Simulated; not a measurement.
# How K expands on heating

K in the cubic space group Im3̄m, with a = 5.348 Å. Computed with r²SCAN phonons from the program in the quasi-harmonic approximation.

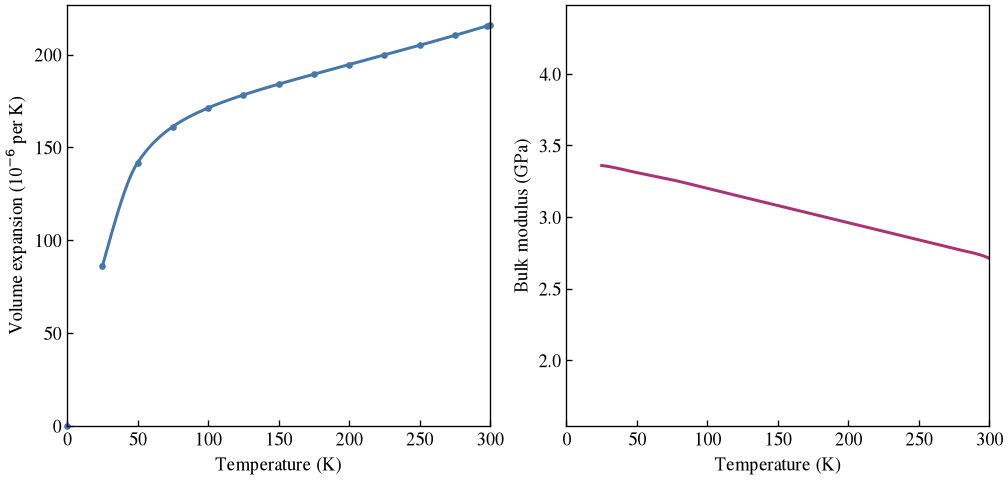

At 300 K the volume grows by 215.9 × 10⁻⁶ per kelvin, which is 72.0 × 10⁻⁶ for a length. The bulk modulus falls from 3.4 GPa near 0 K to 2.7 GPa at 300 K. These are quasi-harmonic values: phonons at several volumes, no other anharmonic effects.

Run time: 1.7 h on 4 threads of Arm Neoverse V2, shared host (DFPT phonons and thermal expansion, r2SCAN, K, 1 atom, k-mesh 12×12×12, cutoff 580 eV, q-mesh 4×4×4).
